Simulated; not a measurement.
Geometry relaxation, with input and output: AuTe2

System: AuTe2 (3 atoms in the cell).
Method: DFT r2SCAN + D4, scalar-relativistic, plane waves, PAW, no spin polarisation.

The structure derives from an entry of the Crystallography Open Database. Figures and captions count atoms from 1; the log counts them from 0 in places.

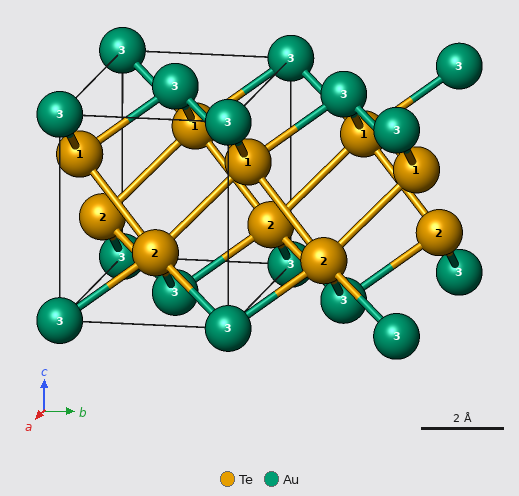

*The starting structure (ball-and-stick view of the cell 2 times as large as that of the calculation, set on its symmetry axes, repeated 1 × 2 × 1, seen slightly off an axis; atoms are numbered from 1 in the order of the input). An atom can appear more than once, as a periodic image.*

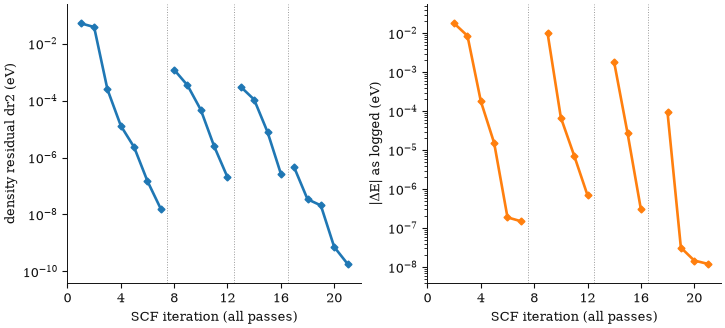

*Convergence of the self-consistent field: density residual dr2 and size of the energy change against the SCF iteration. The dotted lines part the SCF passes of the relaxation: geometry steps, rejected trials and re-solves on a re-selected basis.*

The passes take 7, 5, 4 and 5 iterations.

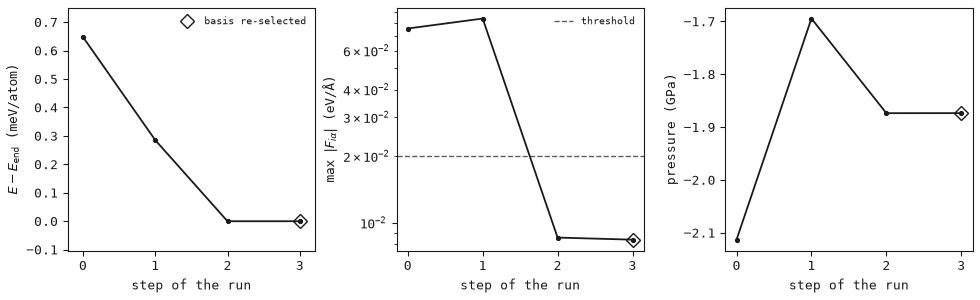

*Progress of the relaxation, step by step (the first geometry is step 0 here and step 1 in the log).*

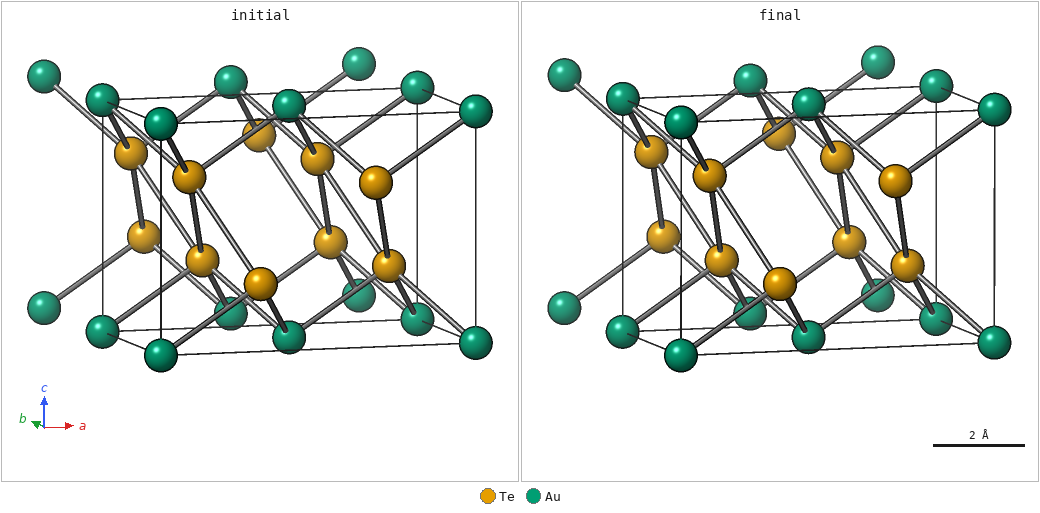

*Before (left) and after (right) the relaxation, at one scale (ball-and-stick view of the cell 2 times as large as that of the calculation, set on its symmetry axes, repeated 1 × 2 × 1, seen slightly off an axis).*

The largest moves relative to the cell, 0.013 Å, are those of Te1 and Te2. Au stays in place. The drawn cell changes at constant volume: a 7.338 → 7.304 Å (−0.5 %), b 4.224 → 4.218 Å (−0.1 %), c 5.181 → 5.213 Å (+0.6 %), β 90.1° → 90.0°. Distances before and after: Te1–Au3 2.771 → 2.757 Å, Te1–Te2 3.183 → 3.193 Å. The space group stays C2/m (No. 12). After 2 geometry steps the energy has fallen by 0.6 meV per atom. Largest force component: 0.076 eV/Å at the start, 0.0084 eV/Å at the end. Pressure: −2.11 GPa at the start and −1.87 GPa at the end. A last SCF at the same geometry on a re-selected plane-wave basis shifts the energy by next to nothing (0.0 meV per atom). (Atoms are counted from 1 in the order of the input.)

The input and output of the run follow.

## Input
```yaml
crystal:
  lattice:
    - [3.6687564035, -2.1121110047, -0.00274364]
    - [3.6687564035, 2.1121110047, -0.00274364]
    - [-0.0074822392, 0.0, 5.1812971976]
  atoms:
    - { symbol: Te, position: [0.6827695714, 0.6827695714, 0.7089229788] }
    - { symbol: Te, position: [0.3172304286, 0.3172304286, 0.2910770212] }
    - { symbol: Au, position: [0.0, 0.0, 0.0] }
basis:
  ecutwfc: 500
  ecutrho_ratio: 4
kpoints:
  mp_grid: { grid: [6, 6, 6] }
hamiltonian:
  xc: r2scan
  dispersion: d4
scf:
  occupations: { method: gaussian, width: 0.05 }
output:
  forces: true
  stress: true
  eigenvalues: true
relax:
  f_tol: 0.02
  max_steps: 40
  cell: { stress_tol: 0.2, fix: [volume] }
```

Run as:
```bash
dft run input.yaml --threads 4 --pin off --max-ram 8192MiB --backend cpu --events-out ev --progress --plain --runs-dir out
```

## Output
```
Engine: dft, aarch64-unknown-linux-gnu
Pseudopotentials: kind: paw
Pseudopotential: Te, paw, valence charge 16, recommended cutoff 500 eV (meta_gga), Te.paw
Pseudopotential: Au, paw, valence charge 19, recommended cutoff 500 eV (meta_gga), Au.paw
Functional definition: r2SCAN
  parameter k0 = 0.174
  parameter k1 = 0.065
  parameter a1 = 4.9479
  exchange = r2scan_x(k0 = k0, k1 = k1, a1 = a1)
  correlation = r2scan_c
Crystal: 3 atoms, lattice volume = 80.298 Å³
Basis set: ecut = 500 eV, 2041 PW (Γ), exchange–correlation on 128×128×160 points (64 copies of the dense FFT grid, shifted against one another)
Bands: 31, of which v1, the nominal top of the filled ones, is band 26 counted from 1 (25 counted from 0)
Symmetry: 4 space group operations
Space group: C2/m (ITA 12), of the structure as read, at distance tolerance 4.3e-5 Å
k-points: 68 of 216
Non-local potential: Te, projectors of the file, l = 0: 2, l = 1: 2, l = 2: 2, l = 3: 2
Non-local potential: Au, projectors of the file, l = 0: 3, l = 1: 2, l = 2: 2, l = 3: 1
PAW form: soft (Blöchl's): semilocal exchange-correlation on the pseudo side does not see the compensation charge
PAW frozen core: Te, regenerated for the run's functional (the file was generated under x = pbe(κ = 0.804, μ = 0.2195149727645171), c = pbe(β = 0.06672455060314922))
PAW frozen core: Au, regenerated for the run's functional (the file was generated under x = pbe(κ = 0.804, μ = 0.2195149727645171), c = pbe(β = 0.06672455060314922))
PAW one-centre angular grid: Te, 590 points (default); XC on 160 Gauss nodes
PAW one-centre angular grid: Au, 590 points (default); XC on 160 Gauss nodes
Initial density: superposition of atomic densities (neutral atoms: chi_scale 0, normalization atom), corrected by the library's trained network
Initial wavefunctions: pseudopotential atomic-orbital guess
Functional: x = r2scan, c = r2scan; τ floored in thin density (d = 2e-4 eV/Å³)
SCF iter   1: F=—  HF=-27153.821531 eV  |F-HF|=—  |Δ(HF+E_count)|=         —  Δρ=6.90e-3  dr2=5.15e-2  dr2_τ=9.79e-3  ethr=1.77e-3  ⟨swp⟩=7.0  Hψ=9310  notcnv=0
preconditioner: auto → LDOS  [insulator: Δε(μ)=0.063 eV  Ē_g=9.798 eV  σ=0.050 eV  W_gap=0.54  n_scr=22 (ndim 8)  ℏωp=19.9 eV  f_vac=0.015  D(μ)=1.50/eV (n_scr^D=8)  ε∞_Penn≈5.1  β→1.0]
SCF iter   2: F=—  HF=-27153.839409 eV  |F-HF|=—  |Δ(HF+E_count)|=   1.79e-2  Δρ=6.50e-3  dr2=3.83e-2  dr2_τ=7.08e-3  ethr=1.01e-4  ⟨swp⟩=2.9  Hψ=4838  notcnv=0  defer=82
SCF iter   3: F=—  HF=-27153.830860 eV  |F-HF|=—  |Δ(HF+E_count)|=   8.55e-3  Δρ=6.31e-4  dr2=2.46e-4  dr2_τ=2.33e-5  ethr=7.50e-5  ⟨swp⟩=2.0  Hψ=3971  notcnv=0  defer=82
SCF iter   4: F=—  HF=-27153.831040 eV  |F-HF|=—  |Δ(HF+E_count)|=   1.80e-4  Δρ=1.39e-4  dr2=1.31e-5  dr2_τ=5.49e-7  ethr=4.82e-7  ⟨swp⟩=2.0  Hψ=3762  notcnv=0  defer=82
SCF iter   5: F=—  HF=-27153.831025 eV  |F-HF|=—  |Δ(HF+E_count)|=   1.52e-5  Δρ=5.02e-5  dr2=2.31e-6  dr2_τ=1.01e-7  ethr=2.57e-8  ⟨swp⟩=2.0  Hψ=3495  notcnv=0  defer=82
SCF iter   6: F=—  HF=-27153.831025 eV  |F-HF|=—  |Δ(HF+E_count)|=   1.88e-7  Δρ=1.58e-5  dr2=1.48e-7  dr2_τ=1.00e-8  ethr=4.54e-9  ⟨swp⟩=2.0  Hψ=3495  notcnv=0  defer=82
SCF iter   7: F=-27153.831025 eV  HF=-27153.831025 eV  |F-HF|=2.42e-8  |Δ(HF+E_count)|=   1.50e-7  Δρ=4.91e-6  dr2=1.57e-8  dr2_τ=5.19e-10  ethr=1.96e-10  ⟨swp⟩=9.6  Hψ=9486  notcnv=0
SCF 1 converged in 7 iterations: F = -27153.831025 eV  dr2 = 1.57e-8
  greatest PAW one-centre occupation: 1.003 electrons in one spin orbital (limit 2), on the Au atom at site 2 (counted from 0), in its partial waves of l = 0
relax step   1: F+E_penalty+E_count = -27153.83102501 eV  Δ(F+E_penalty+E_count) = +0.000e0 eV  max|allowed force component| = 7.551e-2 eV/Å  Δτ_max = 0.0000 Å  P = -2.113 GPa  Ω = 80.298 Å³  fix = [volume]  reactions: volume -2.113 GPa  (7 SCF iters, dr2 threshold 1.00e-7 eV, accepted)
Initial density: handed on by an earlier stage of this run
Initial wavefunctions: those handed on with the density
iter 1 solved again at ethr=2.53e-6 eV; its pass at ethr=3.10e-3 eV (dr2=1.29e-3 eV) is discarded
SCF iter   1: F=—  HF=-27153.821875 eV  |F-HF|=—  |Δ(HF+E_count)|=         —  Δρ=1.30e-3  dr2=1.21e-3  dr2_τ=1.22e-2  ethr=2.53e-6  ⟨swp⟩=2.1  Hψ=12633  notcnv=0
preconditioner: auto → LDOS  [metal: Δε(μ)=0.007 eV  Ē_g=9.784 eV  σ=0.050 eV  W_gap=0.08  n_scr=22 (ndim 8)  ℏωp=19.9 eV  f_vac=0.015  D(μ)=2.09/eV (n_scr^D=20)  β→1.0]
SCF iter   2: F=—  HF=-27153.832188 eV  |F-HF|=—  |Δ(HF+E_count)|=   1.03e-2  Δρ=6.54e-4  dr2=3.44e-4  dr2_τ=5.40e-5  ethr=2.38e-6  ⟨swp⟩=2.0  Hψ=4101  notcnv=0
SCF iter   3: F=—  HF=-27153.832120 eV  |F-HF|=—  |Δ(HF+E_count)|=   6.85e-5  Δρ=2.47e-4  dr2=4.72e-5  dr2_τ=1.92e-6  ethr=6.74e-7  ⟨swp⟩=2.0  Hψ=3572  notcnv=0
SCF iter   4: F=—  HF=-27153.832113 eV  |F-HF|=—  |Δ(HF+E_count)|=   7.20e-6  Δρ=5.42e-5  dr2=2.48e-6  dr2_τ=1.12e-7  ethr=9.25e-8  ⟨swp⟩=2.0  Hψ=3569  notcnv=0
SCF iter   5: F=-27153.832113 eV  HF=-27153.832113 eV  |F-HF|=1.76e-8  |Δ(HF+E_count)|=   6.95e-7  Δρ=1.54e-5  dr2=2.03e-7  dr2_τ=7.03e-9  ethr=5.88e-10  ⟨swp⟩=4.9  Hψ=9627  notcnv=0
SCF 2 converged in 5 iterations: F = -27153.832113 eV  dr2 = 2.03e-7
relax step   2: F+E_penalty+E_count = -27153.83211331 eV  Δ(F+E_penalty+E_count) = -1.088e-3 eV  max|allowed force component| = 8.375e-2 eV/Å  Δτ_max = 0.0238 Å  P = -1.694 GPa  Ω = 80.298 Å³  energy of the carried Pulay correction = -1.241e-17 eV  fix = [volume]  reactions: volume -1.694 GPa  (5 SCF iters, dr2 threshold 3.00e-7 eV, accepted)
iter 1 solved again at ethr=5.39e-7 eV; its pass at ethr=3.10e-3 eV (dr2=2.75e-4 eV) is discarded
SCF iter   1: F=—  HF=-27153.831213 eV  |F-HF|=—  |Δ(HF+E_count)|=         —  Δρ=6.21e-4  dr2=3.03e-4  dr2_τ=2.30e-3  ethr=5.39e-7  ⟨swp⟩=3.5  Hψ=11576  notcnv=0
preconditioner: auto → LDOS  [metal: Δε(μ)=0.018 eV  Ē_g=9.771 eV  σ=0.050 eV  W_gap=0.20  n_scr=22 (ndim 8)  ℏωp=19.9 eV  f_vac=0.015  D(μ)=1.95/eV (n_scr^D=8)  β→1.0]
SCF iter   2: F=—  HF=-27153.832996 eV  |F-HF|=—  |Δ(HF+E_count)|=   1.78e-3  Δρ=3.52e-4  dr2=1.08e-4  dr2_τ=1.66e-5  ethr=5.39e-7  ⟨swp⟩=2.0  Hψ=3666  notcnv=0
SCF iter   3: F=—  HF=-27153.832969 eV  |F-HF|=—  |Δ(HF+E_count)|=   2.74e-5  Δρ=1.05e-4  dr2=7.92e-6  dr2_τ=3.41e-7  ethr=2.11e-7  ⟨swp⟩=2.0  Hψ=3571  notcnv=0
SCF iter   4: F=-27153.832969 eV  HF=-27153.832969 eV  |F-HF|=1.67e-7  |Δ(HF+E_count)|=   3.06e-7  Δρ=2.05e-5  dr2=2.71e-7  dr2_τ=2.40e-8  ethr=5.88e-10  ⟨swp⟩=5.3  Hψ=11371  notcnv=0
SCF 3 converged in 4 iterations: F = -27153.832969 eV  dr2 = 2.71e-7
relax step   3: F+E_penalty+E_count = -27153.83296894 eV  Δ(F+E_penalty+E_count) = -8.556e-4 eV  max|allowed force component| = 8.568e-3 eV/Å  Δτ_max = 0.0113 Å  P = -1.874 GPa  Ω = 80.298 Å³  energy of the carried Pulay correction = -7.449e-18 eV  fix = [volume]  reactions: volume -1.874 GPa  (4 SCF iters, dr2 threshold 3.00e-7 eV, accepted)
Initial wavefunctions: pseudopotential atomic-orbital guess (no wavefunctions were taken with the density)
iter 1 solved again at ethr=7.73e-8 eV; its pass at ethr=3.10e-3 eV (dr2=3.94e-5 eV) is discarded
SCF iter   1: F=—  HF=-27153.832876 eV  |F-HF|=—  |Δ(HF+E_count)|=         —  Δρ=1.13e-4  dr2=4.52e-7  dr2_τ=9.68e-8  ethr=7.73e-8  ⟨swp⟩=4.0  Hψ=14820  notcnv=0
preconditioner: auto → LDOS  [metal: Δε(μ)=0.020 eV  Ē_g=9.768 eV  σ=0.050 eV  W_gap=0.22  n_scr=22 (ndim 8)  ℏωp=19.9 eV  f_vac=0.015  D(μ)=1.98/eV (n_scr^D=20)  β→1.0]
SCF iter   2: F=—  HF=-27153.832969 eV  |F-HF|=—  |Δ(HF+E_count)|=   9.25e-5  Δρ=7.72e-6  dr2=3.43e-8  dr2_τ=7.38e-9  ethr=8.86e-10  ⟨swp⟩=3.0  Hψ=4256  notcnv=0
SCF iter   3: F=—  HF=-27153.832969 eV  |F-HF|=—  |Δ(HF+E_count)|=   3.15e-8  Δρ=5.03e-6  dr2=2.08e-8  dr2_τ=2.59e-9  ethr=6.72e-11  ⟨swp⟩=2.0  Hψ=3845  notcnv=0
SCF iter   4: F=—  HF=-27153.832969 eV  |F-HF|=—  |Δ(HF+E_count)|=   1.47e-8  Δρ=1.62e-6  dr2=7.25e-10  dr2_τ=3.59e-10  ethr=4.07e-11  ⟨swp⟩=2.1  Hψ=3709  notcnv=0
SCF iter   5: F=-27153.832969 eV  HF=-27153.832969 eV  |F-HF|=5.82e-11  |Δ(HF+E_count)|=   1.21e-8  Δρ=4.52e-7  dr2=1.85e-10  dr2_τ=1.72e-11  ethr=1.00e-12  ⟨swp⟩=6.1  Hψ=8537  notcnv=0
SCF 4 converged in 5 iterations: F = -27153.832969 eV  dr2 = 1.85e-10
relax step   4: F+E_penalty+E_count = -27153.83296876 eV  Δ(F+E_penalty+E_count) = +1.833e-7 eV  max|allowed force component| = 8.384e-3 eV/Å  Δτ_max = 0.0000 Å  P = -1.873 GPa  Ω = 80.298 Å³  fix = [volume]  reactions: volume -1.873 GPa  stress off target by 1.70e-2 GPa on what of the cell is left free  SCF on the basis re-selected at this cell (its energy is not comparable with the rows above)  (5 SCF iters)
basis re-selected at this cell: Δ(F+E_penalty+E_count) = +1.833e-7 eV, ΔP = +0.000 GPa vs the last step (what re-selecting the basis moved, of the pressure what is left beyond the Pulay correction that the steps carried, after the strain that the cell walked since its last selection, with what the two solves' SCF thresholds leave and, on support functions, any second-order correction that the steps lacked; it is no measure of the basis error at this ecutwfc). This SCF's stress stands 1.70e-2 GPa from its target on what of the cell is left free (relax.cell.stress_tol is 2.00e-1 GPa) and its largest allowed force component is 8.38e-3 eV/Å (relax.f_tol is 2.00e-2 eV/Å): within both
SCF converged after 5 iterations
Free energy (F): -27153.832969 eV
Harris-Foulkes:  -27153.832969 eV  (|F-HF|=5.82e-11)
Internal energy: -27153.830498 eV  (E = F + TS)
E sigma→0 (E₀):  -27153.831734 eV
Entropy (-TS):   -0.002470 eV (-0.823 meV/atom)
Fermi energy:    11.962961 eV
--- Per-component energies (eV) ---
  E_band       = -850.150445
  E_kinetic    = 963.874722
  E_local      = -4705.702745  (includes V_loc(G=0)·N_el)
  E_nonlocal   = -546.565098
  E_hartree    = 2545.119587
  E_xc         = -447.907444
  E_vxc        = -530.071538  (∫ρ·V_xc dr)
  E_paw        = -19103.192714  (= ΣΔE_a)
  E_vpaw       = -1156.838640  (= ΣTr[D̂ρ^β])
  E_aug_tail   = 0.000658  (compensation charges beyond the density's cutoff)
  E_vtau       = 34.912682  (kinetic-family band-sum trace: ∫τ·v_τ [+ j·A + Jᵃ·Aᵃ] dr)
  E_ewald      = -5859.302827
  E_disp       = -0.548026  (pairwise vdW)
  E_core_change = 0.393387  (= ΣΔE_core)
  E_smearing   = -0.002470  (= −TS)
  E_closure    = -0.000000  (closes the sum)
  Σ components = -27153.832969   (vs F -27153.832969, Δ=0.00e0)
--- Forces (eV/Å), atoms counted from 1 ---
  atom   1  Te     0.00838393     0.00000000     0.00161559
  atom   2  Te    -0.00838393     0.00000000    -0.00161559
  atom   3  Au     0.00000000     0.00000000     0.00000000
  max |Σ_I F_I| component: 0.00e0 eV/Å
--- Stress (GPa, compression-positive) ---
       -1.866875      -0.000000      -0.013470
       -0.000000      -1.879631       0.000000
       -0.013470       0.000000      -1.873769
  P = ⅓ Tr σ = -1.8734 GPa (-18.734 kbar)
--- Band table (eV; the first three rows and the last of 68) ---
  k-point 0: bands = ["-96.2047", "-47.1292", "-47.0087", "-46.9945", "-26.3339", "-26.3174", "-26.3039", "-26.2920", "-26.2886", "-26.2814", "-26.2761", "-26.2758", "-26.2691", "-26.2605", "-1.9067", "1.5316", "5.4096", "6.0790", "6.2038", "7.2948", "7.3140", "8.1418", "10.9380", "11.1142", "11.9723", "11.9966", "13.0571", "15.0906", "15.5487", "17.6759", "18.8335"]
  k-point 1: bands = ["-96.2047", "-47.1292", "-47.0088", "-46.9945", "-26.3332", "-26.3173", "-26.3038", "-26.2920", "-26.2892", "-26.2828", "-26.2759", "-26.2754", "-26.2685", "-26.2607", "-1.7719", "1.0984", "5.8595", "6.1108", "6.2420", "7.2921", "7.3062", "8.2476", "10.7370", "10.7845", "12.1104", "12.4068", "12.6251", "15.0849", "16.1437", "17.5158", "18.3520"]
  k-point 2: bands = ["-96.2047", "-47.1292", "-47.0087", "-46.9945", "-26.3315", "-26.3172", "-26.3036", "-26.2920", "-26.2903", "-26.2855", "-26.2758", "-26.2743", "-26.2675", "-26.2610", "-1.3864", "0.2572", "6.0812", "6.3229", "6.6862", "7.2913", "7.2956", "8.7121", "10.2803", "10.5577", "11.1092", "12.8744", "13.0047", "15.6765", "16.7953", "17.2258", "17.4609"]
  k-point 67: bands = ["-96.2047", "-47.1300", "-47.0090", "-46.9946", "-26.3308", "-26.3157", "-26.3043", "-26.2936", "-26.2851", "-26.2823", "-26.2745", "-26.2721", "-26.2682", "-26.2669", "-0.3732", "0.6858", "5.4622", "6.4261", "6.5244", "6.7969", "7.4314", "7.4511", "7.7059", "10.3117", "10.7027", "10.9824", "12.0222", "16.2906", "17.3998", "19.0448", "20.4624"]
--- Relaxed structure (3 steps of the walk, 3 accepted, 1 SCFs on fresh bases) ---
  F+E_penalty+E_count = -27153.83296876 eV   max|allowed force component| = 8.384e-3 eV/Å   (the final SCF, on the basis selected at the relaxed cell)
  cell:  # Å, volume = 80.2978 Å³
    - [3.6521099752792336, -2.1089577531137875, 0.001091324922286222]
    - [3.6521099752792336, 2.1089577531137875, 0.0010913249222862203]
    - [-0.0020087835895367884, -1.7306652062866022e-18, 5.212689711796689]
  atoms:
    - { symbol: Te, position: [0.6841299574980333, 0.6841299574980333, 0.7105933264344536] }
    - { symbol: Te, position: [0.3158700425019667, 0.3158700425019667, 0.28940667356554667] }
    - { symbol: Au, position: [1.138029924286742e-22, 1.1380299242867418e-22, 1.116017400807782e-19] }
```

## Trajectory as extended XYZ (Å, eV, eV/Å), 4 frames, from step=1 to step=4
```
3
Lattice="3.6688 -2.1121 -0.0027 3.6688 2.1121 -0.0027 -0.0075 0.0000 5.1813" Properties=species:S:1:pos:R:3:forces:R:3 step=1 energy=-27153.83102 pressure_GPa=-2.11
Te    5.0045    0.0000    3.6694    0.0479   0.0000   0.0755
Te    2.3255    0.0000    1.5064   -0.0479   0.0000  -0.0755
Au    0.0000    0.0000    0.0000    0.0000   0.0000   0.0000
3
Lattice="3.6549 -2.1076 0.0023 3.6549 2.1076 0.0023 -0.0004 0.0000 5.2120" Properties=species:S:1:pos:R:3:forces:R:3 step=2 energy=-27153.83211 pressure_GPa=-1.69
Te    5.0046    0.0000    3.7173   -0.0117   0.0000  -0.0838
Te    2.3048    0.0000    1.4992    0.0117   0.0000   0.0838
Au    0.0000    0.0000    0.0000    0.0000   0.0000   0.0000
3
Lattice="3.6521 -2.1090 0.0011 3.6521 2.1090 0.0011 -0.0020 0.0000 5.2127" Properties=species:S:1:pos:R:3:forces:R:3 step=3 energy=-27153.83297 pressure_GPa=-1.87
Te    4.9956    0.0000    3.7056    0.0086   0.0000   0.0017
Te    2.3066    0.0000    1.5093   -0.0086   0.0000  -0.0017
Au    0.0000    0.0000    0.0000    0.0000   0.0000   0.0000
3
Lattice="3.6521 -2.1090 0.0011 3.6521 2.1090 0.0011 -0.0020 0.0000 5.2127" Properties=species:S:1:pos:R:3:forces:R:3 step=4 energy=-27153.83297 pressure_GPa=-1.87
Te    4.9956    0.0000    3.7056    0.0084   0.0000   0.0016
Te    2.3066    0.0000    1.5093   -0.0084   0.0000  -0.0016
Au    0.0000    0.0000    0.0000    0.0000   0.0000   0.0000
```

## Summary

```json
{"quantity": "outcome", "value": "converged"}
{"quantity": "space group (tolerance 0.01 Å)", "value": "C2/m (12)"}
{"quantity": "electrons treated", "value": "51"}
{"quantity": "free energy", "value": "−27153.8330 eV"}
{"quantity": "dispersion energy", "value": "−0.5480 eV"}
{"quantity": "Fermi energy", "value": "11.963 eV"}
{"quantity": "gap on the k-point mesh", "value": "none (metallic)"}
{"quantity": "pressure", "value": "−1.87 GPa"}
{"quantity": "final volume", "value": "80.30 Å³"}
{"quantity": "largest force (length of the vector) at the end", "value": "0.009 eV/Å"}
{"quantity": "final cell", "value": "a = 4.217 Å, b = 4.217 Å, c = 5.213 Å, α = 90.00°, β = 90.00°, γ = 60.01°"}
{"quantity": "hardware", "value": "4 threads of Arm Neoverse V1, 24 GiB of memory available, shared host"}
{"quantity": "wall time", "value": "27 s (CPU time 1.7 min)"}
{"quantity": "peak memory", "value": "0.68 GiB"}
```

Spin–orbit coupling is left out, which matters for Au.
